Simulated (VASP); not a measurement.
# CdSe (Cadmoselite) with r2SCAN + rVV10: from relaxation to properties, part 6 of 8

Aim: relax CdSe (Cadmoselite) with r2SCAN + rVV10, compute its properties on that cell and hold them against experiment. The start is a cell from a database of measured crystal structures.

VASP 6.6.1, plane waves and PAW; the level of theory is named at each step.

So far, gap on the k-mesh (eV): step 3 (full relaxation (r2SCAN + rVV10)) 1.07; step 4 (second relaxation) 1.07; step 7 (total and projected DOS (r2SCAN + rVV10)) 1.08. The relaxed cell has a = 4.316, c = 7.045 Å (conventional setting).

The database entry behind the starting cell differs from later determinations by our own check (inner coordinate of an old entry), so it need not match the best structure at ambient conditions.

## 8. Vibrations at Γ (r2SCAN + rVV10) (continued)

Level of this step: r2SCAN with rVV10; plane waves and PAW (Cd, Se) (VASP).

Transverse limit, no LO-TO splitting. Modes at Γ, with each element's share of the kinetic energy:

```tsv
mode	frequency (cm⁻¹)	symmetry	Cd %	Se %
1	-0.3	acoustic	59	41
2	-0.2	acoustic	59	41
3	-0.2	acoustic	59	41
4	30.0	E2	65	35
5	30.0	E2	65	35
6	124.5	B	85	15
7	167.9	A1	41	59
8	171.8	E1	41	59
9	171.8	E1	41	59
10	175.9	E2	35	65
11	175.9	E2	35	65
12	190.4	B	15	85
```

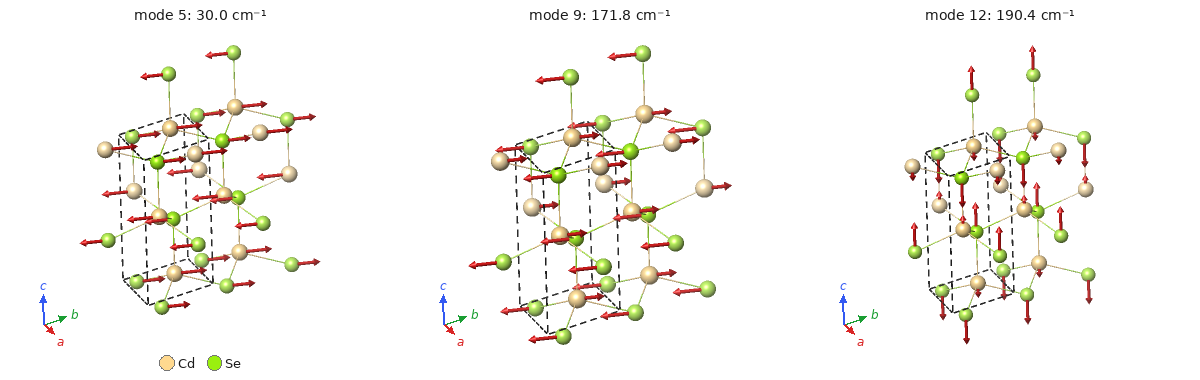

Displacement patterns of modes 5, 9 and 12 at Γ; arrows are exaggerated. 1×2×1 cells are drawn. Some periodic images of atoms are drawn too.

The three acoustic modes lie within 0.3 cm⁻¹ of zero, and all others are real. By the characters of their eigenvectors the optical modes sort into (cm⁻¹) Raman active: E2 30, A1 168, E1 172, E2 176; infrared active: A1 168, E1 172; silent: B 125, B 190. B labels carry no number here, since it depends on the setting of the axes.

## 9. Independent-particle dielectric function (r2SCAN + rVV10)

LOPTICS sums transitions from filled to empty bands. The mesh is finer than in the run before. NBANDS is raised for it.

Input file INCAR:

```
SYSTEM = CdSe
PREC = Accurate
ENCUT = 400
EDIFF = 1E-06
NELM = 100
ISMEAR = 0
SIGMA = 0.05
LREAL = .FALSE.
ALGO = Normal
METAGGA = R2SCAN
LUSE_VDW = .TRUE.
IVDW_NL = 2
BPARAM = 11.95
CPARAM = 0.0093
LASPH = .TRUE.
NBANDS = 50
LORBIT = 11
LWAVE = .FALSE.
LCHARG = .FALSE.
KPAR = 4
LOPTICS = .TRUE.
NEDOS = 1500
CSHIFT = 0.1
```

Input file POSCAR:

```
CdSe
1.0
    4.3156289234      0.0000000000      0.0000000000
   -2.1578144617      3.7374442810      0.0000000000
    0.0000000000      0.0000000000      7.0446329691
Cd Se
2 2
Direct
    0.3333333333      0.6666666667      0.0046907969
    0.6666666667      0.3333333333      0.5046907969
    0.3333333333      0.6666666667      0.3803092031
    0.6666666667      0.3333333333      0.8803092031
```

Input file KPOINTS:

```
Automatic mesh
0
Gamma
9 9 5
0 0 0
```

PAW data sets: Cd and Se (PBE family, release 64).

Run with:

```
> mpirun -np 4 vasp_std
```

The log of the run:

```text
[... set-up lines as in an earlier step ...]
 entering main loop
       N       E                     dE             d eps       ncg     rms          rms(c)
Total rVV10 correction in eV:      1.1451381    44.2282166
Total rVV10 correction in eV:      1.1451381    44.2282166
Total rVV10 correction in eV:      1.1451381    44.2282166
Total rVV10 correction in eV:      1.1451381    44.2282166
DAV:   1     0.172807703480E+03    0.17281E+03   -0.13546E+04  3624   0.539E+02
DAV:   2    -0.680652799833E+02   -0.24087E+03   -0.22191E+03  4106   0.180E+02
DAV:   3    -0.803354418981E+02   -0.12270E+02   -0.12167E+02  4356   0.434E+01
DAV:   4    -0.803939167025E+02   -0.58475E-01   -0.58462E-01  4136   0.302E+00
DAV:   5    -0.803942432157E+02   -0.32651E-03   -0.32651E-03  4194   0.197E-01    0.823E+00
Total rVV10 correction in eV:      1.1541357    44.2282163
Total rVV10 correction in eV:      1.1541357    44.2282163
Total rVV10 correction in eV:      1.1541357    44.2282163
Total rVV10 correction in eV:      1.1541357    44.2282163
DAV:   6    -0.706745071192E+02    0.97197E+01   -0.41627E+00  3784   0.153E+01    0.106E+01
Total rVV10 correction in eV:      1.1586830    44.2282163
Total rVV10 correction in eV:      1.1586830    44.2282163
Total rVV10 correction in eV:      1.1586830    44.2282163
Total rVV10 correction in eV:      1.1586830    44.2282163
DAV:   7    -0.706288085111E+02    0.45699E-01   -0.35757E-01  4214   0.267E+00    0.788E+00
Total rVV10 correction in eV:      1.1730775    44.2282163
Total rVV10 correction in eV:      1.1730775    44.2282163
Total rVV10 correction in eV:      1.1730775    44.2282163
Total rVV10 correction in eV:      1.1730775    44.2282163
DAV:   8    -0.706319415253E+02   -0.31330E-02   -0.16012E-01  3808   0.219E+00    0.178E+00
Total rVV10 correction in eV:      1.1788007    44.2282163
Total rVV10 correction in eV:      1.1788007    44.2282163
Total rVV10 correction in eV:      1.1788007    44.2282163
Total rVV10 correction in eV:      1.1788007    44.2282163
DAV:   9    -0.706383975857E+02   -0.64561E-02   -0.19514E-02  4164   0.585E-01    0.317E-01
Total rVV10 correction in eV:      1.1787604    44.2282163
Total rVV10 correction in eV:      1.1787604    44.2282163
Total rVV10 correction in eV:      1.1787604    44.2282163
Total rVV10 correction in eV:      1.1787604    44.2282163
DAV:  10    -0.706385337090E+02   -0.13612E-03   -0.19655E-03  4056   0.231E-01    0.105E-01
Total rVV10 correction in eV:      1.1785876    44.2282163
Total rVV10 correction in eV:      1.1785876    44.2282163
Total rVV10 correction in eV:      1.1785876    44.2282163
Total rVV10 correction in eV:      1.1785876    44.2282163
DAV:  11    -0.706386138780E+02   -0.80169E-04   -0.24752E-04  4024   0.684E-02    0.325E-02
Total rVV10 correction in eV:      1.1785750    44.2282163
Total rVV10 correction in eV:      1.1785750    44.2282163
Total rVV10 correction in eV:      1.1785750    44.2282163
Total rVV10 correction in eV:      1.1785750    44.2282163
DAV:  12    -0.706386185048E+02   -0.46268E-05   -0.94547E-06  4344   0.138E-02    0.229E-02
Total rVV10 correction in eV:      1.1786896    44.2282163
Total rVV10 correction in eV:      1.1786896    44.2282163
Total rVV10 correction in eV:      1.1786896    44.2282163
Total rVV10 correction in eV:      1.1786896    44.2282163
DAV:  13    -0.706386197634E+02   -0.12586E-05   -0.25385E-05  4046   0.315E-02    0.965E-03
Total rVV10 correction in eV:      1.1787002    44.2282163
Total rVV10 correction in eV:      1.1787002    44.2282163
Total rVV10 correction in eV:      1.1787002    44.2282163
Total rVV10 correction in eV:      1.1787002    44.2282163
DAV:  14    -0.706386200031E+02   -0.23975E-06   -0.64771E-07  3114   0.398E-03
Total rVV10 correction in eV:      1.1786784    44.2282163
Total rVV10 correction in eV:      1.1786784    44.2282163
Total rVV10 correction in eV:      1.1786784    44.2282163
Total rVV10 correction in eV:      1.1786784    44.2282163
Total rVV10 correction in eV:      1.1786962    44.2282163
Total rVV10 correction in eV:      1.1786962    44.2282163
Total rVV10 correction in eV:      1.1786962    44.2282163
Total rVV10 correction in eV:      1.1786962    44.2282163
   1 F= -.70638620E+02 E0= -.70638620E+02  d E =-.986935E-11
 optical routines
 imaginary and real dielectric function
 direction            1
 direction            2
 direction            3
```

It took 3 min on 4 MPI ranks of AMD EPYC 7R43, shared host; peak memory 1.5 GiB; 12 min of CPU time.

Parts of OUTCAR (step 9):

```text
   k-points           NKPTS =     36   k-points in BZ     NKDIM =     36   number of bands    NBANDS=     50

   NELECT =      36.0000    total number of electrons

 E-fermi :   0.7598

 k-point     1 :       0.0000    0.0000    0.0000
  band No.  band energies     occupation
    ...
     14      -0.2054      2.00000
     15      -0.2054      2.00000
     16       0.5064      2.00000
     17       0.5570      2.00000
     18       0.5570      2.00000
     19       1.6325      0.00000
     20       3.1828      0.00000
     21       6.9080      0.00000
     22       6.9080      0.00000
     23       7.2044      0.00000
    ...

  Total       -0.0115541     -0.0115541     -0.0140186      0.0000000      0.0000000      0.0000000
  in kB       -0.1629184     -0.1629184     -0.1976683      0.0000000      0.0000000      0.0000000
  external PRESSURE =      -0.1745017 kB  Pullay stress =       0.0000000 kB

 POSITION                                       TOTAL-FORCE (eV/Angst)
 -----------------------------------------------------------------------------------
     -0.00000      2.49163      0.03304         0.000000      0.000000      0.001385
      2.15781      1.24581      3.55536        -0.000000     -0.000000      0.001385
     -0.00000      2.49163      2.67914         0.000000     -0.000000     -0.001385
      2.15781      1.24581      6.20146         0.000000     -0.000000     -0.001385
 -----------------------------------------------------------------------------------
    total drift:                               -0.000000      0.000000      0.007916

  FREE ENERGIE OF THE ION-ELECTRON SYSTEM (eV)
  ---------------------------------------------------
  free  energy   TOTEN  =       -70.6386200031 eV

  energy  without entropy=      -70.6386200031  energy(sigma->0) =      -70.63862000

 plasma frequency squared (from intraband transitions) (eV^2)
  --------------------------------------------------------------------------------------
       0.000       0.000       0.000
       0.000       0.000       0.000
       0.000       0.000       0.000

[... 9 parts as in an earlier step ...]

[... 7 further parts left out ...]
```

These are independent-particle spectra without excitons or local fields, and fine structure depends on the mesh and on CSHIFT.

Numbers from this step:

```yaml
scf_cycles: 14
bands: 50
irreducible_k_points: 36
fermi_energy: 0.7598 eV
pressure: -0.01745 GPa
gap_on_the_k_mesh: 1.075 eV
least_direct_gap_on_the_k_mesh: 1.075 eV
```

The imaginary dielectric function has structure finer than the step of the table below, so its rows give means over 1 eV, whole bins alone (the curve runs from 0 to 25.0 eV). Peaks (eV: height): xx 1.9: 2.98, 3.4: 5.14, 4.1: 8.25, 5.1: 9.05, 5.4: 7.62, 6.6: 8.42, 7.8: 7.03; zz 2.0: 3.82, 3.3: 3.91, 4.1: 8.58, 4.5: 11.4, 4.9: 10.2, 6.8: 8.56, 7.9: 7.56.

The imaginary dielectric function by photon energy; means over each step:

```tsv
photon energy (eV)	xx	zz
1	0.809	0.823
2	1.45	1.46
3	2.72	2.59
4	5.30	5.69
5	7.04	7.53
6	6.58	5.97
7	6.79	6.85
8	5.26	5.29
9	2.71	2.63
10	1.77	1.94
11	1.40	1.30
12	1.07	1.04
13	0.767	0.836
14	0.768	0.774
15	0.748	0.784
16	0.656	0.642
17	0.497	0.468
18	0.512	0.452
19	0.377	0.369
20	0.421	0.414
21	0.385	0.423
22	0.377	0.408
23	0.313	0.302
24	0.281	0.277
```

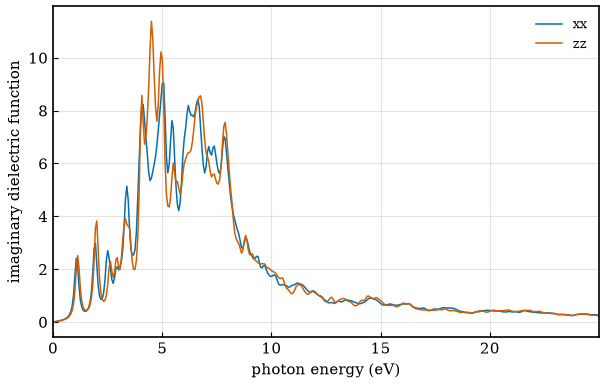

Imaginary dielectric function, plotted against photon energy.

Real dielectric function against photon energy:

```tsv
photon energy (eV)	xx	zz
0.0	6.74	6.79
2.5	7.18	7.82
5.0	4.58	0.972
7.5	-0.873	-0.285
10.0	-1.15	-1.18
12.5	-0.461	-0.320
15.0	-0.0284	-0.0885
17.5	0.293	0.279
20.0	0.410	0.497
22.5	0.439	0.387
```

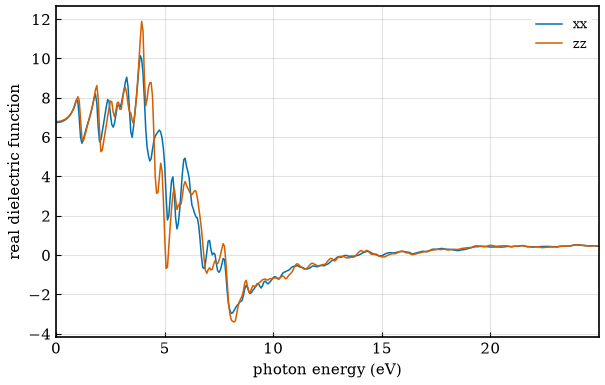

Real dielectric function against photon energy.

The mean of ε2 over directions passes 5 % of its top at 0.88 eV, against a least direct gap of 1.08 eV on this mesh; what lies under the gap is the tail of the broadening by CSHIFT.

[end of part 6 of 8]

[Lines on the potential files, build, host, timing and source positions are cut from VASP's logs without a mark.]

[Logs are printed without paths, hosts, clocks, repeated set-up lines and the standing remarks that a program may print on its own settings, such as how far it seeks lower states.]

[Hosts, paths, dates, database ids (printed as entryN), source tags and the programs' standing remarks are cut or masked in the printed files.]

[A measured line is paired with the nearest computed mode of its activity, which favours agreement.]

[In band tables of VASP the shares of atoms and orbitals are scaled to a sum of 1 inside the atoms' spheres.]
